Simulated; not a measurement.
# YB4Mo (Pbam) (144 atoms) in motion, part 2 of 2

Aim: follow YB4Mo (Pbam) (144 atoms) for a short time with forces from DFT, then look at structure and electrons in the last frame.

Kohn-Sham DFT, LDA, PAW (set soft_2), plane waves.

The cell: 24 Y, 96 B and 24 Mo. The Brillouin zone is sampled at Γ only, in a cell whose shortest periodic width is 11 Å.

So far. Step 3 (Dynamics started at 300 K): Over the second half of 134 fs the temperature averages 521 K with swings of 92 K r.m.s. The conserved energy stays within 0.46 meV/atom, peak to peak. From first frame to last B has the largest mean square displacement, 0.011 Å² at the end; the farthest move is 0.20 Å. The mean temperature of 521 K lies well off the 300 K of the input: without a thermostat, the energy that the start releases heats the cell.

**4. Distances and neighbours late in the run**

The g(r) is a mean over the second half; what follows it is taken at the last frame.

Bonds before and after, by the cutoffs listed below:

| pair | bonds before | bonds after | mean before (Å) | mean after (Å) | spread before (Å) | spread after (Å) |
| --- | --- | --- | --- | --- | --- | --- |
| B-Mo | 240 | 240 | 2.327 | 2.338 | 0.043 | 0.050 |
| B-Y | 336 | 336 | 2.786 | 2.780 | 0.062 | 0.073 |

Density 6.01 g/cm³, 10.51 Å³ an atom.

Mean of 15 frames. Pair distribution functions g(r), in bins of 0.2 Å:

| r (Å) | total | B-B | B-Mo | B-Y | Mo-Mo | Mo-Y | Y-Y |
| --- | --- | --- | --- | --- | --- | --- | --- |
| 1.50 | 0.05 | 0.11 | 0.00 | 0.00 | 0.00 | 0.00 | 0.00 |
| 1.70 | 1.34 | 3.01 | 0.00 | 0.00 | 0.00 | 0.00 | 0.00 |
| 1.90 | 1.08 | 2.42 | 0.00 | 0.00 | 0.00 | 0.00 | 0.00 |
| 2.10 | 0.12 | 0.26 | 0.01 | 0.00 | 0.00 | 0.00 | 0.00 |
| 2.30 | 1.87 | 0.00 | 8.38 | 0.00 | 0.17 | 0.00 | 0.00 |
| 2.50 | 0.81 | 0.00 | 2.84 | 0.28 | 3.94 | 0.00 | 0.00 |
| 2.70 | 1.89 | 0.31 | 0.00 | 7.88 | 0.00 | 0.00 | 0.00 |
| 2.90 | 1.34 | 1.29 | 0.00 | 3.39 | 0.00 | 0.29 | 0.00 |
| 3.10 | 0.93 | 0.85 | 0.00 | 0.00 | 0.00 | 9.75 | 0.00 |
| 3.30 | 0.56 | 1.21 | 0.00 | 0.00 | 0.00 | 0.35 | 0.00 |
| 3.50 | 0.47 | 0.76 | 0.06 | 0.00 | 2.21 | 0.00 | 2.18 |
| 3.70 | 0.95 | 0.50 | 2.50 | 0.00 | 1.67 | 0.00 | 4.50 |
| 3.90 | 1.00 | 1.18 | 1.82 | 0.00 | 0.00 | 0.00 | 2.41 |
| 4.10 | 1.23 | 2.18 | 0.01 | 1.16 | 0.00 | 0.00 | 0.00 |
| 4.30 | 0.99 | 0.32 | 0.46 | 3.08 | 2.14 | 0.00 | 0.00 |
| 4.50 | 0.59 | 0.93 | 0.20 | 0.55 | 0.49 | 0.00 | 0.00 |
| 4.70 | 1.36 | 2.09 | 0.06 | 0.03 | 0.02 | 7.53 | 0.00 |
| 4.90 | 1.56 | 1.67 | 1.68 | 1.30 | 3.02 | 1.33 | 0.00 |
| 5.10 | 0.82 | 0.27 | 2.24 | 0.69 | 0.09 | 0.12 | 1.24 |
| 5.30 | 0.48 | 0.51 | 0.19 | 0.00 | 0.00 | 1.70 | 4.24 |
| 5.50 | 1.02 | 1.06 | 2.08 | 0.39 | 0.00 | 0.00 | 0.02 |
| 5.70 | 1.40 | 0.79 | 1.41 | 3.22 | 0.00 | 0.00 | 0.70 |
| 5.90 | 1.21 | 1.85 | 0.05 | 1.41 | 1.11 | 0.00 | 0.87 |
| 6.10 | 0.92 | 1.08 | 0.29 | 0.73 | 5.71 | 0.00 | 1.96 |
| 6.30 | 0.68 | 0.36 | 1.67 | 0.21 | 0.03 | 1.82 | 0.00 |
| 6.50 | 0.78 | 0.25 | 1.92 | 0.94 | 0.00 | 0.65 | 0.00 |
| 6.70 | 1.06 | 0.82 | 0.61 | 2.02 | 0.00 | 1.52 | 0.79 |
| 6.90 | 0.84 | 1.23 | 0.09 | 0.63 | 1.76 | 0.67 | 1.77 |

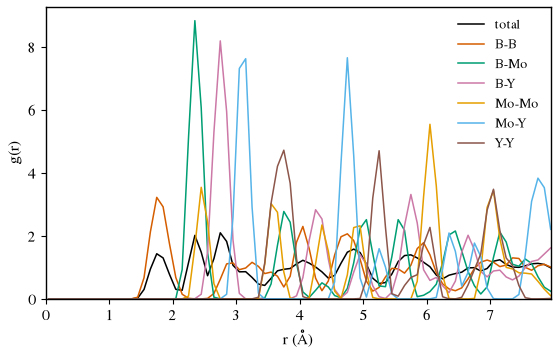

Pair distribution functions, lightly smoothed.

Bonds by pair of elements; cutoffs follow the first minimum of g(r), held within bounds set by covalent radii, and pairs that aren't listed don't count as bonded:

```csv
pair A-B,cutoff (Å),bonds,mean length (Å),spread (Å),shortest (Å),B about A,A about B
B-B,2.05,143,1.80,0.098,1.61,2.98,2.98
B-Mo,2.88,240,2.34,0.05,2.22,2.5,10
B-Y,3.27,336,2.78,0.073,2.61,3.5,14
```

The cutoff for B-B falls short of the minimum of g(r), so counts run low and odd coordinations can be artefacts.

How many atoms have how many bonded neighbours:

```
element  mean  8   9  10  14
      B  8.98  2  94   0   0
     Mo    10  0   0  24   0
      Y    14  0   0   0  24
```

Bond length by coordination (bonds to H left out):

```
element  coordination  atoms  mean bond length (Å)
      B             8      2                  2.40
      B             9     94                  2.33
```

For some of the pairs, g(r) has its first main peak near 1.78 Å (B-B), 2.35 Å (B-Mo), 2.77 Å (B-Y), 2.50 Å (Mo-Mo), 3.10 Å (Mo-Y) and 3.76 Å (Y-Y).

**5. Single point at the last frame**

The last frame is solved again with fuller output, to read the electronic structure of a thermally displaced geometry.

The input, input.yaml:

```yaml
crystal:
  lattice:
    - [12.032, 0.0, 0.0]
    - [0.0, 11.65, 0.0]
    - [0.0, 0.0, 10.794]
  atoms:
    - { symbol: "Y", position: [0.06367, 0.15606, 0.00073] }
    - { symbol: "Y", position: [0.43768, 0.84671, 0.99541] }
    - { symbol: "Y", position: [0.18593, 0.65376, 0.00461] }
    - { symbol: "Y", position: [0.3053, 0.34868, 0.00687] }
    - { symbol: B, position: [0.17308, 0.46253, 0.16601] }
    - { symbol: B, position: [0.32515, 0.53833, 0.16678] }
    - { symbol: B, position: [0.07184, 0.96432, 0.16799] }
    - { symbol: B, position: [0.42951, 0.03603, 0.16655] }
    - { symbol: B, position: [0.14138, 0.31978, 0.17174] }
    - { symbol: B, position: [0.3556, 0.68128, 0.16175] }
    - { symbol: B, position: [0.10745, 0.82055, 0.16705] }
    - { symbol: B, position: [0.38994, 0.18068, 0.1708] }
    - { symbol: B, position: [0.24062, 0.18999, 0.1672] }
    - { symbol: B, position: [0.26033, 0.81166, 0.16864] }
    - { symbol: B, position: [0.00884, 0.68983, 0.171] }
    - { symbol: B, position: [0.49053, 0.31256, 0.16883] }
    - { symbol: B, position: [0.20071, 0.04947, 0.16774] }
    - { symbol: B, position: [0.29876, 0.95156, 0.16651] }
    - { symbol: B, position: [0.04499, 0.5506, 0.1629] }
    - { symbol: B, position: [0.44711, 0.44997, 0.16402] }
    - { symbol: Mo, position: [0.06266, 0.4162, 0.0003] }
    - { symbol: Mo, position: [0.43487, 0.58154, 0.99763] }
    - { symbol: Mo, position: [0.18706, 0.91671, 0.99812] }
    - { symbol: Mo, position: [0.31432, 0.08307, 0.99978] }
    - { symbol: "Y", position: [0.0619, 0.14556, 0.34505] }
    - { symbol: "Y", position: [0.44321, 0.84492, 0.33125] }
    - { symbol: "Y", position: [0.18925, 0.64834, 0.3293] }
    - { symbol: "Y", position: [0.30737, 0.35589, 0.33211] }
    - { symbol: B, position: [0.17302, 0.46608, 0.49913] }
    - { symbol: B, position: [0.32142, 0.53595, 0.50019] }
    - { symbol: B, position: [0.06771, 0.95807, 0.49909] }
    - { symbol: B, position: [0.42529, 0.0331, 0.49787] }
    [... 106 atom lines left out ...]
    - { symbol: B, position: [0.55167, 0.55076, 0.8366] }
    - { symbol: B, position: [0.94795, 0.45641, 0.83131] }
    - { symbol: Mo, position: [0.56341, 0.41771, 0.6688] }
    - { symbol: Mo, position: [0.93475, 0.5882, 0.66401] }
    - { symbol: Mo, position: [0.68791, 0.916, 0.67032] }
    - { symbol: Mo, position: [0.81298, 0.08477, 0.66785] }
kpoints:
  mp_grid: { grid: [1, 1, 1] }
hamiltonian:
  xc: lda
scf:
  occupations: { method: fermi_dirac, width: 0.025 }
output:
  forces: true
  stress: true
  populations: true
  dos:
    method: { smearing: { sigma: 0.08 } }
    de: 0.1
    projected: { site_lists: { B: [B], Mo: [Mo], "Y": ["Y"] } }
  eigenvalues: true
  write_density: true
  write_potential: true
  volumetric_format: npy
```

The run is started by

```
> dft run input.yaml --threads 4 --pin off --max-ram 8192MiB --backend cpu --events-out ev --progress --plain --runs-dir out
```

What it wrote:

```text
[...]
Crystal: 144 atoms, lattice volume = 1513.025 Å³
Basis set: ecut = 420 eV, 29511 PW (Γ)
Bands: 588, of which v1, the nominal top of the filled ones, is band 444 counted from 1 (443 counted from 0)
Symmetry: 1 space group operations
[...]
k-points: 1
[...]
SCF iter   1: F=—  HF=-220587.949396 eV  |F-HF|=—  |Δ(HF+E_count)|=         —  Δρ=8.90e-3  dr2=1.35e0  ethr=1.77e-3  ⟨swp⟩=5.0  Hψ=2054  notcnv=0  defer=115
[...]
SCF iter   7: F=-220587.592451 eV  HF=-220587.592451 eV  |F-HF|=2.88e-8  |Δ(HF+E_count)|=   7.39e-8  Δρ=1.25e-6  dr2=4.44e-8  ethr=1.13e-11  ⟨swp⟩=19.0  Hψ=4333  notcnv=0
SCF 1 converged in 7 iterations: F = -220587.592451 eV  dr2 = 4.44e-8
[...]
SCF converged after 7 iterations
Free energy (F): -220587.592451 eV
[...]
Internal energy: -220587.534121 eV  (E = F + TS)
E sigma→0 (E₀):  -220587.563286 eV
Entropy (-TS):   -0.058329 eV (-0.405 meV/atom)
Fermi energy:    14.511945 eV
[...]
--- Forces (eV/Å), atoms counted from 1 ---
  atom   1  Y     -0.16490919    -0.90065749    -0.05907324
  atom   2  Y     -0.08060643     0.53037301     0.48595963
  atom   3  Y      0.20694822    -0.45073120    -0.55515676
  atom   4  Y      0.79819770     0.37101497    -0.70526538
  atom   5  B      1.57009694     1.52797651    -0.08077160
  atom   6  B     -1.61358958    -1.46317394    -0.06162627
  atom   7  B     -0.94615622     0.86952630    -0.15302740
  atom   8  B      0.61957684    -1.05445770     0.02735930
  atom   9  B      0.37949244    -1.61004031    -0.81248246
  atom  10  B      0.18598442     1.41528805     0.54399220
  atom  11  B     -0.28871071    -1.45295226    -0.18388217
  atom  12  B      0.65251501     1.16119226    -0.15133876
  atom  13  B     -0.31593355     0.98645929     0.31453758
  atom  14  B      0.04202316    -1.51862171    -0.43009728
[...]
atom 143  Mo    -0.51119675     0.93110582    -1.59174272
  atom 144  Mo     0.06522487    -1.04173296    -0.47380833
  max |Σ_I F_I| component: 5.92e-5 eV/Å
--- Stress (GPa, compression-positive) ---
       -2.576124       0.539221      -0.128143
        0.539221      -3.848298      -0.086197
       -0.128143      -0.086197      -3.629586
  P = ⅓ Tr σ = -3.3513 GPa (-33.513 kbar)
--- Band table (eV) ---
[...]
--- Löwdin populations: 144 sites ---
  site symbol       q [e]
     0      Y     10.2612
     1      Y     10.2808
     2      Y     10.2819
[...]
143     Mo     13.3380
  spilling = 0.001935 (of n_electrons = 888.000000)
```

It took 44 s on 4 threads of Arm Neoverse V1, shared host; peak memory 2.4 GiB.

Numbers from this run:

| Property | Result |
| --- | --- |
| free energy | -220587.5925 eV |
| free energy per atom | -1531.8583 eV/atom |
| SCF cycles | 7 |
| pressure | -3.351 GPa |
| r.m.s. force component | 0.9767 eV/Å |
| longest force | 3.238 eV/Å |
| Fermi energy | 14.51 eV |
| levels partly filled by over 2 per cent | 4 |
| spilling of the projection | 0.001935 |

Length of the force by element:

| element | coordination | atoms | mean length of the force (eV/Å) | spread | least | most |
| --- | --- | --- | --- | --- | --- | --- |
| B | all | 96 | 1.8 | 0.653 | 0.49 | 3.24 |
| Mo | all | 24 | 1.17 | 0.618 | 0.240 | 2.38 |
| Y | all | 24 | 0.805 | 0.324 | 0.145 | 1.49 |

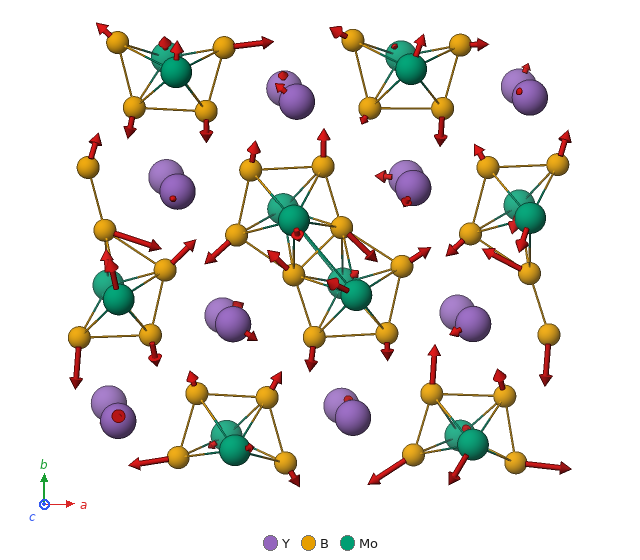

Forces as arrows; the longest in the cell is 3.24 eV/Å. Drawn is a slice 4 Å thick, seen along the normal of the ab plane.

Löwdin charges by element (they lack the spilled electrons, 0.012 e an atom on average):

```
element  coordination  atoms  mean charge (e)  spread   least    most
      B           all     96           -0.325   0.015  -0.351  -0.291
     Mo           all     24            0.651  0.0078   0.634   0.662
      Y           all     24            0.719  0.0075   0.707   0.739
```

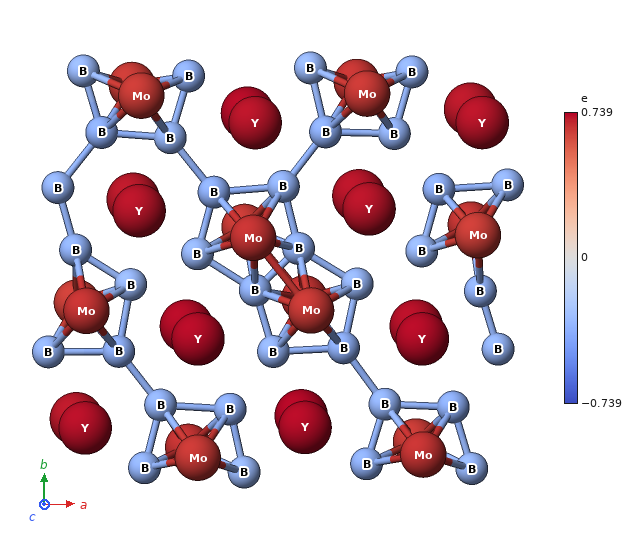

Atoms coloured by Löwdin charge. Drawn is a slice 4 Å thick, seen along the normal of the ab plane.

States in the cell by windows of 1 eV, zero at the Fermi level; the larger projections on atomic orbitals stand beside the total:

```csv
from (eV),to (eV),total,B p,Mo d,Y d,B s
-10,-9,27.7,8.0,4.4,2.0,11.2
-9,-8,28.3,10.2,4.4,2.2,9.9
-8,-7,21.8,9.6,3.0,0.9,7.3
-7,-6,16.4,9.1,1.9,1.3,3.5
-6,-5,69.1,39.4,12.1,5.1,8.2
-5,-4,48.0,26.8,13.3,3.1,1.9
-4,-3,74.6,41.1,20.2,8.4,1.8
-3,-2,77.1,43.2,21.2,8.7,1.6
-2,-1,63.2,31.7,18.0,10.1,1.5
-1,0,33.3,7.9,18.6,5.1,0.7
0,1,32.8,8.0,18.4,4.9,0.6
1,2,49.3,12.4,23.2,11.5,0.9
2,3,42.4,12.2,15.3,12.6,1.0
3,4,43.7,11.2,13.2,15.6,2.0
4,5,91.2,17.9,14.6,47.5,6.4
```

The curve was stored every 0.10 eV, coarse against its broadening of 0.08 eV, so these counts are rough.

Between -26 and -10 eV lie 188 more states.

The stored curve holds about 647 of the 888 electrons; the rest, give or take the few that broadening carries across the Fermi level, lie in deeper levels below its range.

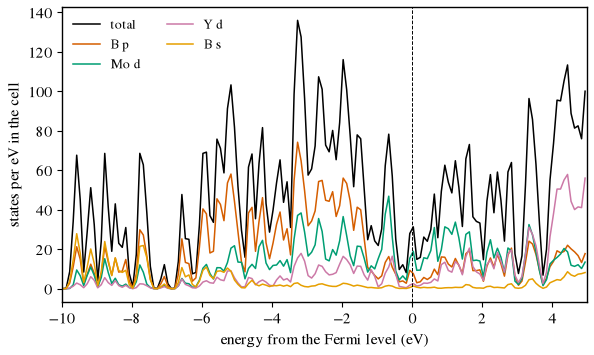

Total and projected density of states, with the broadening of the input.

The levels nearest the highest filled one (over half full), pooled over k-points and spins:

| level less the highest filled one (eV) | occupation |
| --- | --- |
| -0.503 | 2 |
| -0.499 | 2 |
| -0.412 | 2 |
| -0.233 | 2 |
| -0.0108 | 1.86 |
| 0 | 1.79 |
| 0.102 | 0.25 |
| 0.127 | 0.1 |
| 0.340 | 0 |
| 0.360 | 0 |
| 0.478 | 0 |
| 0.543 | 0 |

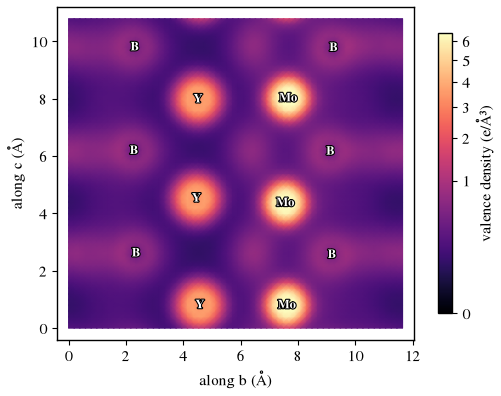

Valence density in the bc plane at fractional x = 0.061, with atoms of Y and B and Mo within 0.2 Å of it. It is the smooth field of the valence electrons, not physical close to the nuclei. The map starts off the cell's origin, so that atoms lie inside it. The colour scale is stretched toward low values.

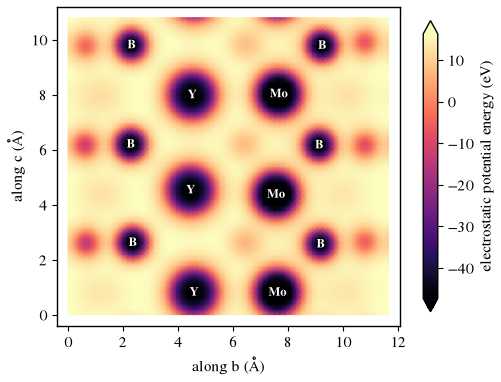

Electrostatic potential energy in the bc plane at fractional x = 0.061, with atoms of Y and B and Mo within 0.2 Å of it. With pseudopotentials it is smooth inside the atoms' cores, unlike the true potential. The map starts off the cell's origin, so that atoms lie inside it.

Mean Löwdin charges: B -0.32, Mo +0.65, Y +0.72 e. Within 0.4 eV of the Fermi level the largest share is Mo d (58 % of the projected weight).

A closer look about B126, whose charge lies farthest from its element's mean: 12 atoms, nearest first, numbered in the order of the input, with positions taken from that point.

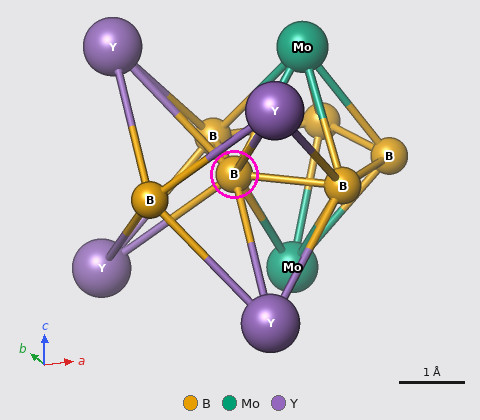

The atoms of the table, within 2.9 Å (arrows a, b, c point along x, y, z); some may hide others; the central atom is ringed.

| atom | x | y | z | distance (Å) | bonds | Löwdin charge (e) | Fx | Fy | Fz (eV/Å) |
| --- | --- | --- | --- | --- | --- | --- | --- | --- | --- |
| B126 | 0.00 | 0.00 | 0.00 | 0.00 | 8 | -0.29 | -2.47 | -1.99 | 0.48 |
| B130 | 0.32 | 1.66 | 0.07 | 1.70 | 9 | -0.34 | -0.05 | 0.63 | -0.52 |
| B140 | 1.39 | -1.06 | 0.02 | 1.75 | 9 | -0.33 | -1.04 | 0.32 | 0.24 |
| B125 | -1.85 | -1.04 | 0.08 | 2.12 | 8 | -0.31 | 0.53 | 2.23 | -0.33 |
| Mo142 | 1.23 | 0.47 | -1.79 | 2.22 | 10 | 0.64 | 0.65 | -1.42 | 0.19 |
| Mo94 | 1.27 | 0.46 | 1.83 | 2.27 | 10 | 0.64 | -0.35 | -1.09 | 0.70 |
| B67 | 2.64 | 0.09 | 0.02 | 2.65 | 9 | -0.33 | 1.64 | -1.80 | 0.25 |
| B63 | 2.14 | 1.66 | 0.15 | 2.71 | 9 | -0.32 | 0.51 | 2.34 | -1.21 |
| Y123 | -1.68 | 1.20 | -1.76 | 2.72 | 14 | 0.71 | -0.82 | -0.34 | 0.03 |
| Y75 | -1.63 | 1.18 | 1.87 | 2.75 | 14 | 0.72 | -1.10 | 0.05 | -0.39 |
| Y124 | -0.26 | -2.29 | -1.70 | 2.86 | 14 | 0.72 | 0.10 | 0.11 | -0.67 |
| Y76 | -0.31 | -2.29 | 1.79 | 2.93 | 14 | 0.72 | 0.85 | 0.06 | 0.53 |

The column of bonds counts only the pairs B-B within 2.05 Å, B-Mo within 2.88 Å, B-Y within 3.27 Å; other neighbours, such as metal atoms beside each other in a compound, aren't counted, and periodic images can show an atom twice.

**6. What came out**

```yaml
mean_temperature_second_half: 521.3 K
temperature_swing_second_half: 92.32 K
slope_of_the_conserved_energy_against_time_by_least_squares: 0.0376 meV/atom/ps
free_energy_per_atom: -1531.8583 eV/atom
density: 6.008 g/cm³
pressure: -3.351 GPa
r_m_s_force_component: 0.9767 eV/Å
wall_time_of_the_3_dft_runs: 34 min
```

**Reading.** Over the second half of 134 fs the temperature averages 521 K with swings of 92 K r.m.s. The conserved energy stays within 0.46 meV/atom, peak to peak. The mean temperature of 521 K lies well off the 300 K of the input: without a thermostat, the energy that the start releases heats the cell. The run spans 0.13 ps, too short for its means to be equilibrium values. Counting bands leaves a spacing of only 0.10 eV (at Γ alone), which the smearing bridges: 4 levels are partly filled by over 2 %, so a gap, if any, is small at this level.

Caveats: Forces of over 1 eV/Å at the start, largest on B, show that the listed positions lie far from a minimum at this level. The pressure of -3.4 GPa is that of one thermal frame at a volume set beforehand, without the kinetic term.

[Logs are printed without paths, hosts, clocks, repeated set-up lines and the standing remarks that a program may print on its own settings, such as how far it seeks lower states.]

[Hosts, paths, dates, database ids (printed as entryN), source tags and the programs' standing remarks are cut or masked in the printed files.]
